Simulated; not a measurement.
# CH3NSSi: molecular dynamics (part 1 of 3)

System: CH3NSSi, SMILES N#CS[SiH3].
Method: RKS r2SCAN-rvv10/6-31G*.

The geometry comes from this level: PBE0-D4/def2-TZVP.

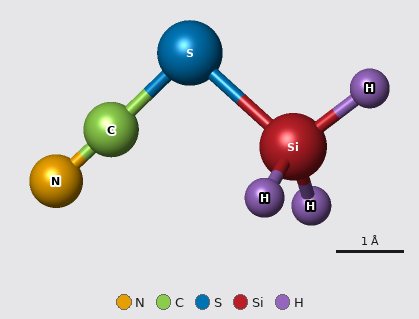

Figure 1. The starting structure (ball-and-stick view, seen at a tilt). Bond lengths as drawn: C–N 1.16 Å, C–S 1.68 Å, H–Si 1.48 Å and S–Si 2.17 Å.

**The input**
```yaml
crystal:
  periodic: [false, false, false]
  atoms:
    - {symbol: N, position_ang: [1.007047, -2.458382, 0.773949]}
    - {symbol: C, position_ang: [0.878595, -1.326601, 0.967688]}
    - {symbol: S, position_ang: [0.707249, 0.318994, 1.275126]}
    - {symbol: Si, position_ang: [-0.456708, 0.760482, -0.504229]}
    - {symbol: H, position_ang: [-1.717105, -0.012481, -0.466820]}
    - {symbol: H, position_ang: [-0.701529, 2.216491, -0.387193]}
    - {symbol: H, position_ang: [0.343651, 0.433497, -1.704220]}
basis:
  gaussian: {orbitals: "6-31G*"}
hamiltonian: {xc: {name: r2SCAN}, dispersion: rvv10}
md: {timestep: 2 fs, n_steps: 50, ensemble: nve, temperature: 1500, initial_velocities: maxwell_boltzmann, seed: 488}
```

Launched with:
```bash
dft run in.yaml --threads 2 --pin off --events-out ev --progress --plain --max-ram 4352MiB
```

**Log**
```
Functional definition: r2SCAN+rVV10
  name "r2SCAN+rVV10"
  cite "Furness, Kaplan, Ning, Perdew & Sun, J. Phys. Chem. Lett. 11, 8208 (2020) doi:10.1021/acs.jpclett.0c02405"
  cite "Furness, Kaplan, Ning, Perdew & Sun, J. Phys. Chem. Lett. 11, 9248 (2020) doi:10.1021/acs.jpclett.0c03077"
  cite "Vydrov & Van Voorhis, J. Chem. Phys. 133, 244103 (2010) doi:10.1063/1.3521275"
  cite "Sabatini, Gorni & de Gironcoli, Phys. Rev. B 87, 041108(R) (2013) doi:10.1103/PhysRevB.87.041108"
  cite "Ning et al., Phys. Rev. B 106, 075422 (2022) doi:10.1103/PhysRevB.106.075422"
  parent "r2scan"
  parameter k0 = 0.174
  parameter k1 = 0.065
  parameter a1 = 4.9479
  exchange = r2scan_x(k0 = k0, k1 = k1, a1 = a1)
  correlation = r2scan_c + rvv10(11.95, 0.0093)
887 factors; their error is unknown
mean field evaluation 1: about -21277.4265 eV, gradient 4.7e1 eV
mean field evaluation 2: about -21234.7896 eV, gradient 1.3e2 eV
mean field evaluation 4: about -21282.0568 eV, gradient 1.4e1 eV
mean field evaluation 8: about -21282.4964 eV, gradient 1.6e-1 eV
mean field evaluation 16: about -21282.4368 eV, gradient 3.8e-5 eV
mean field -21282.43680888 eV, -782.1151269727 hartree, gradient 3.8e-5 eV, S^2 0.000000; 0 other end points of the search recorded, 0 dependent functions left out
the calculation of the forces begins
reference -21282.43681733 eV, -782.1151272830 hartree; 23, 23 occupied and 51, 51 virtual orbitals, 887 factors
md step     0: t =     0.00 fs  T =  1500.0 K  F+E_penalty+E_count = -21282.43680888 eV  E_kin = 0.969450 eV  conserved = -21281.46735889 eV  (27 SCF iters)
these checks for a lower state are left out or cut short: starts, cluster_reference, orbital_swaps, neighbouring_geometries, increment
887 factors; their error is unknown
mean field -21282.34988334 eV, -782.1119325178 hartree, gradient 1.4e-5 eV, S^2 0.000000; 0 other end points of the search recorded, 0 dependent functions left out
the calculation of the forces begins
reference -21282.34989178 eV, -782.1119328281 hartree; 23, 23 occupied and 51, 51 virtual orbitals, 887 factors
md step     1: t =     2.00 fs  T =  1382.3 K  F+E_penalty+E_count = -21282.34988334 eV  E_kin = 0.893358 eV  conserved = -21281.45652490 eV  (30 SCF iters)
[... from here on the SCF iterations and repeated set-up lines of each step are left out, up to the last step ...]
md step     2: t =     4.00 fs  T =  1074.7 K  F+E_penalty+E_count = -21282.13536799 eV  E_kin = 0.694608 eV  conserved = -21281.44076047 eV  (30 SCF iters)
md step     3: t =     6.00 fs  T =   898.9 K  F+E_penalty+E_count = -21282.02491624 eV  E_kin = 0.580931 eV  conserved = -21281.44398526 eV  (31 SCF iters)
md step     4: t =     8.00 fs  T =   797.3 K  F+E_penalty+E_count = -21281.97314288 eV  E_kin = 0.515285 eV  conserved = -21281.45785769 eV  (32 SCF iters)
md step     5: t =    10.00 fs  T =   557.2 K  F+E_penalty+E_count = -21281.80535200 eV  E_kin = 0.360091 eV  conserved = -21281.44526137 eV  (32 SCF iters)
md step     6: t =    12.00 fs  T =   412.0 K  F+E_penalty+E_count = -21281.70026883 eV  E_kin = 0.266265 eV  conserved = -21281.43400345 eV  (32 SCF iters)
md step     7: t =    14.00 fs  T =   521.4 K  F+E_penalty+E_count = -21281.79238749 eV  E_kin = 0.336987 eV  conserved = -21281.45540081 eV  (32 SCF iters)
md step     8: t =    16.00 fs  T =   556.8 K  F+E_penalty+E_count = -21281.81355716 eV  E_kin = 0.359831 eV  conserved = -21281.45372641 eV  (32 SCF iters)
md step     9: t =    18.00 fs  T =   496.2 K  F+E_penalty+E_count = -21281.76164298 eV  E_kin = 0.320665 eV  conserved = -21281.44097823 eV  (31 SCF iters)
md step    10: t =    20.00 fs  T =   580.1 K  F+E_penalty+E_count = -21281.81536805 eV  E_kin = 0.374897 eV  conserved = -21281.44047067 eV  (32 SCF iters)
md step    11: t =    22.00 fs  T =   807.3 K  F+E_penalty+E_count = -21281.97753845 eV  E_kin = 0.521742 eV  conserved = -21281.45579619 eV  (31 SCF iters)
md step    12: t =    24.00 fs  T =   895.0 K  F+E_penalty+E_count = -21282.03564498 eV  E_kin = 0.578462 eV  conserved = -21281.45718257 eV  (31 SCF iters)
md step    13: t =    26.00 fs  T =   877.5 K  F+E_penalty+E_count = -21282.00305023 eV  E_kin = 0.567115 eV  conserved = -21281.43593510 eV  (32 SCF iters)
md step    14: t =    28.00 fs  T =  1036.8 K  F+E_penalty+E_count = -21282.12396525 eV  E_kin = 0.670095 eV  conserved = -21281.45386993 eV  (31 SCF iters)
md step    15: t =    30.00 fs  T =  1128.1 K  F+E_penalty+E_count = -21282.18903065 eV  E_kin = 0.729079 eV  conserved = -21281.45995206 eV  (28 SCF iters)
md step    16: t =    32.00 fs  T =   991.3 K  F+E_penalty+E_count = -21282.08917744 eV  E_kin = 0.640689 eV  conserved = -21281.44848889 eV  (29 SCF iters)
md step    17: t =    34.00 fs  T =   853.0 K  F+E_penalty+E_count = -21281.99114755 eV  E_kin = 0.551301 eV  conserved = -21281.43984673 eV  (30 SCF iters)
md step    18: t =    36.00 fs  T =   876.9 K  F+E_penalty+E_count = -21282.01793501 eV  E_kin = 0.566715 eV  conserved = -21281.45122019 eV  (31 SCF iters)
md step    19: t =    38.00 fs  T =   838.5 K  F+E_penalty+E_count = -21282.00452474 eV  E_kin = 0.541938 eV  conserved = -21281.46258705 eV  (31 SCF iters)
md step    20: t =    40.00 fs  T =   622.2 K  F+E_penalty+E_count = -21281.83739413 eV  E_kin = 0.402152 eV  conserved = -21281.43524170 eV  (30 SCF iters)
md step    21: t =    42.00 fs  T =   612.3 K  F+E_penalty+E_count = -21281.84125822 eV  E_kin = 0.395712 eV  conserved = -21281.44554596 eV  (30 SCF iters)
md step    22: t =    44.00 fs  T =   694.7 K  F+E_penalty+E_count = -21281.90859333 eV  E_kin = 0.448976 eV  conserved = -21281.45961775 eV  (31 SCF iters)
md step    23: t =    46.00 fs  T =   601.6 K  F+E_penalty+E_count = -21281.83423121 eV  E_kin = 0.388795 eV  conserved = -21281.44543633 eV  (32 SCF iters)
md step    24: t =    48.00 fs  T =   553.1 K  F+E_penalty+E_count = -21281.79548229 eV  E_kin = 0.357469 eV  conserved = -21281.43801354 eV  (32 SCF iters)
md step    25: t =    50.00 fs  T =   700.6 K  F+E_penalty+E_count = -21281.90166177 eV  E_kin = 0.452770 eV  conserved = -21281.44889190 eV  (32 SCF iters)
md step    26: t =    52.00 fs  T =   819.0 K  F+E_penalty+E_count = -21281.99069880 eV  E_kin = 0.529289 eV  conserved = -21281.46141009 eV  (31 SCF iters)
md step    27: t =    54.00 fs  T =   718.3 K  F+E_penalty+E_count = -21281.90796488 eV  E_kin = 0.464243 eV  conserved = -21281.44372226 eV  (32 SCF iters)
md step    28: t =    56.00 fs  T =   654.0 K  F+E_penalty+E_count = -21281.86646376 eV  E_kin = 0.422679 eV  conserved = -21281.44378456 eV  (31 SCF iters)
md step    29: t =    58.00 fs  T =   660.6 K  F+E_penalty+E_count = -21281.88245496 eV  E_kin = 0.426945 eV  conserved = -21281.45550958 eV  (32 SCF iters)
md step    30: t =    60.00 fs  T =   555.6 K  F+E_penalty+E_count = -21281.80586672 eV  E_kin = 0.359109 eV  conserved = -21281.44675806 eV  (32 SCF iters)
md step    31: t =    62.00 fs  T =   475.3 K  F+E_penalty+E_count = -21281.74539192 eV  E_kin = 0.307197 eV  conserved = -21281.43819510 eV  (32 SCF iters)
md step    32: t =    64.00 fs  T =   592.1 K  F+E_penalty+E_count = -21281.82554336 eV  E_kin = 0.382680 eV  conserved = -21281.44286320 eV  (32 SCF iters)
md step    33: t =    66.00 fs  T =   799.3 K  F+E_penalty+E_count = -21281.97282542 eV  E_kin = 0.516559 eV  conserved = -21281.45626682 eV  (31 SCF iters)
md step    34: t =    68.00 fs  T =   891.1 K  F+E_penalty+E_count = -21282.02228036 eV  E_kin = 0.575908 eV  conserved = -21281.44637224 eV  (31 SCF iters)
md step    35: t =    70.00 fs  T =  1010.5 K  F+E_penalty+E_count = -21282.09876287 eV  E_kin = 0.653089 eV  conserved = -21281.44567407 eV  (31 SCF iters)
md step    36: t =    72.00 fs  T =  1154.6 K  F+E_penalty+E_count = -21282.20633936 eV  E_kin = 0.746250 eV  conserved = -21281.46008948 eV  (29 SCF iters)
md step    37: t =    74.00 fs  T =  1080.3 K  F+E_penalty+E_count = -21282.15304325 eV  E_kin = 0.698186 eV  conserved = -21281.45485775 eV  (28 SCF iters)
md step    38: t =    76.00 fs  T =   859.1 K  F+E_penalty+E_count = -21282.00035651 eV  E_kin = 0.555253 eV  conserved = -21281.44510326 eV  (30 SCF iters)
md step    39: t =    78.00 fs  T =   704.3 K  F+E_penalty+E_count = -21281.89827205 eV  E_kin = 0.455220 eV  conserved = -21281.44305179 eV  (29 SCF iters)
md step    40: t =    80.00 fs  T =   641.2 K  F+E_penalty+E_count = -21281.86964124 eV  E_kin = 0.414413 eV  conserved = -21281.45522785 eV  (29 SCF iters)
md step    41: t =    82.00 fs  T =   485.9 K  F+E_penalty+E_count = -21281.76330964 eV  E_kin = 0.314063 eV  conserved = -21281.44924636 eV  (31 SCF iters)
md step    42: t =    84.00 fs  T =   383.9 K  F+E_penalty+E_count = -21281.68306367 eV  E_kin = 0.248098 eV  conserved = -21281.43496603 eV  (30 SCF iters)
md step    43: t =    86.00 fs  T =   522.5 K  F+E_penalty+E_count = -21281.79224768 eV  E_kin = 0.337669 eV  conserved = -21281.45457912 eV  (31 SCF iters)
md step    44: t =    88.00 fs  T =   606.7 K  F+E_penalty+E_count = -21281.84774828 eV  E_kin = 0.392108 eV  conserved = -21281.45564023 eV  (30 SCF iters)
md step    45: t =    90.00 fs  T =   563.0 K  F+E_penalty+E_count = -21281.80753768 eV  E_kin = 0.363874 eV  conserved = -21281.44366418 eV  (32 SCF iters)
md step    46: t =    92.00 fs  T =   610.8 K  F+E_penalty+E_count = -21281.83629811 eV  E_kin = 0.394746 eV  conserved = -21281.44155209 eV  (31 SCF iters)
md step    47: t =    94.00 fs  T =   771.5 K  F+E_penalty+E_count = -21281.95567504 eV  E_kin = 0.498604 eV  conserved = -21281.45707134 eV  (31 SCF iters)
md step    48: t =    96.00 fs  T =   765.9 K  F+E_penalty+E_count = -21281.95310109 eV  E_kin = 0.495030 eV  conserved = -21281.45807084 eV  (31 SCF iters)
md step    49: t =    98.00 fs  T =   639.8 K  F+E_penalty+E_count = -21281.84758513 eV  E_kin = 0.413483 eV  conserved = -21281.43410236 eV  (31 SCF iters)
these checks for a lower state are left out or cut short: starts, cluster_reference, orbital_swaps, neighbouring_geometries, increment
887 factors; their error is unknown
mean field -21281.92382575 eV, -782.0962751903 hartree, gradient 9.0e-6 eV, S^2 0.000000; 0 other end points of the search recorded, 0 dependent functions left out
the calculation of the forces begins
reference -21281.92383433 eV, -782.0962755057 hartree; 23, 23 occupied and 51, 51 virtual orbitals, 887 factors
887 factors; their error is unknown
mean field evaluation 416: about -21281.9848 eV, gradient 2.1e-1 eV
mean field -21281.92382575 eV, -782.0962751903 hartree, gradient 1.1e-5 eV, S^2 0.000000; 1 other end points of the search recorded, 0 dependent functions left out
the calculation of the forces begins
reference -21281.92383433 eV, -782.0962755057 hartree; 23, 23 occupied and 51, 51 virtual orbitals, 887 factors
md step    50: t =   100.00 fs  T =   731.7 K  F+E_penalty+E_count = -21281.92382575 eV  E_kin = 0.472909 eV  conserved = -21281.45091699 eV  (29 SCF iters)
```

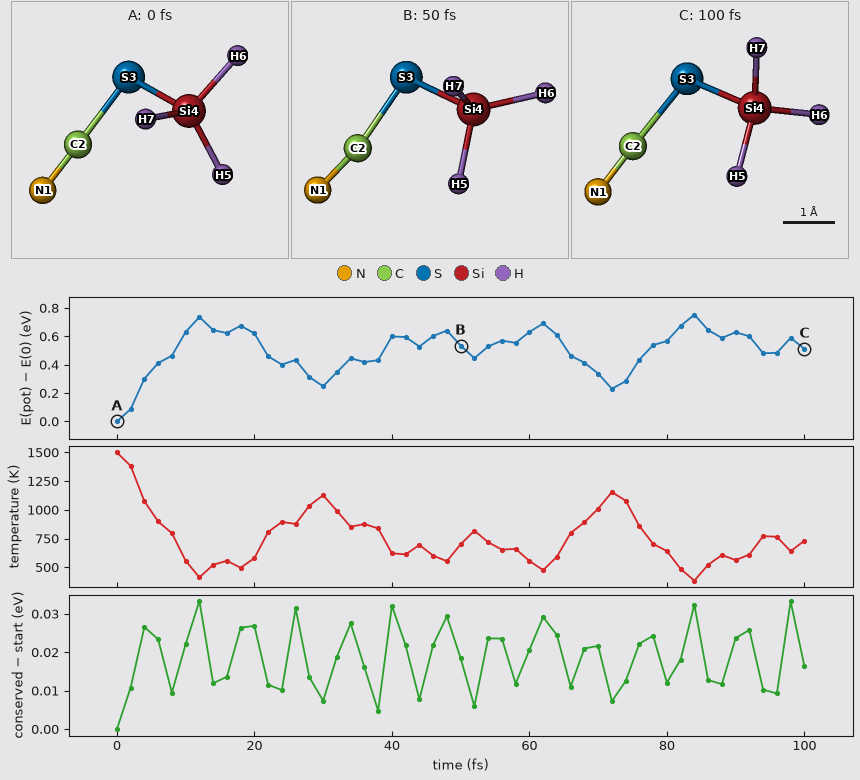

Figure 2. Frames of the molecular dynamics (ball-and-stick, seen at a tilt) above the curves, on which the letters mark them. The trajectory kept here has 51 frames over 100 fs. The temperature starts at 1500 K, ranges from 384 to 1500 K and averages 708 K over the second half. The potential energy ends 0.513 eV above its first value. The conserved quantity stays within 0.033 eV. After an unweighted best fit of the last frame on the first, the root-mean-square displacement is 0.65 Å.

```
Total energy: -21281.92383433 eV, -782.0962755057 hartree
Atom 0 at     0.967293    -2.558600     0.873197 Å, force     0.189804    -2.538622    -0.116394 eV/Å
Atom 1 at     0.896631    -1.448006     1.170535 Å, force    -0.535575     3.821865    -0.550247 eV/Å
Atom 2 at     0.782048     0.292758     1.195444 Å, force     0.068093    -0.827302     0.054882 eV/Å
Atom 3 at    -0.515432     0.878391    -0.562904 Å, force    -0.062393    -1.098339     2.094313 eV/Å
Atom 4 at    -0.961830    -0.363950    -1.181657 Å, force     0.311308    -0.246949    -0.767431 eV/Å
Atom 5 at    -1.705483     1.385802     0.098432 Å, force    -0.552736     0.397899     0.195332 eV/Å
Atom 6 at     0.186990     2.004163    -1.102045 Å, force     0.581499     0.491448    -0.910455 eV/Å
Dipole moment:    -0.340206     0.763928    -0.463906 e Å
```

**Trajectory as extended XYZ (Å, eV, eV/Å), 51 frames, from step=0 to step=50**
```
7
Properties=species:S:1:pos:R:3:forces:R:3 step=0 time_fs=0.0 energy=-21282.43681 temperature=1500.0
N     1.0070   -2.4584    0.7739    0.2118  -1.9282  -0.3419
C     0.8786   -1.3266    0.9677   -0.1597   1.5536   0.2936
S     0.7072    0.3190    1.2751    0.0150   0.3277   0.1431
Si   -0.4567    0.7605   -0.5042   -0.0145   0.0432  -0.0086
H    -1.7171   -0.0125   -0.4668   -0.0457  -0.0262  -0.0155
H    -0.7015    2.2165   -0.3872   -0.0209   0.0432  -0.0193
H     0.3437    0.4335   -1.7042    0.0141  -0.0133  -0.0514
7
Properties=species:S:1:pos:R:3:forces:R:3 step=1 time_fs=2.0 energy=-21282.34988 temperature=1382.3
N     1.0046   -2.4897    0.7636   -0.0763   1.1319   0.3224
C     0.8909   -1.3366    0.9958    0.0230  -0.9145  -0.3922
S     0.7023    0.3342    1.2618    0.2176  -0.3276   0.4638
Si   -0.4542    0.7658   -0.4903   -0.2124  -1.0472  -1.6620
H    -1.7338   -0.0609   -0.6022    0.5962   0.4251   0.3030
H    -0.7360    2.1964   -0.3454   -0.0408   0.3384  -0.0050
H     0.3711    0.4241   -1.7642   -0.5073   0.3940   0.9700
7
Properties=species:S:1:pos:R:3:forces:R:3 step=2 time_fs=4.0 energy=-21282.13537 temperature=1074.7
N     1.0019   -2.5178    0.7540   -0.2037   3.1987   0.9105
C     0.9033   -1.3496    1.0226    0.0424  -2.3790  -1.0127
S     0.6976    0.3491    1.2490    0.4563  -0.9917   0.8193
Si   -0.4521    0.7696   -0.4787   -0.5598  -1.4055  -2.6474
H    -1.7277   -0.0931   -0.7261    0.8631   0.6655   0.6497
H    -0.7721    2.1893   -0.3039   -0.0170   0.3289  -0.0142
H     0.3791    0.4298   -1.7871   -0.5813   0.5832   1.2947
```

Timing: the run behind this (7 atoms in its input) took 1.8 min of wall time on 2 threads of Intel Xeon Platinum 8488C. The host was shared, so the time is rough. The program was a development build.
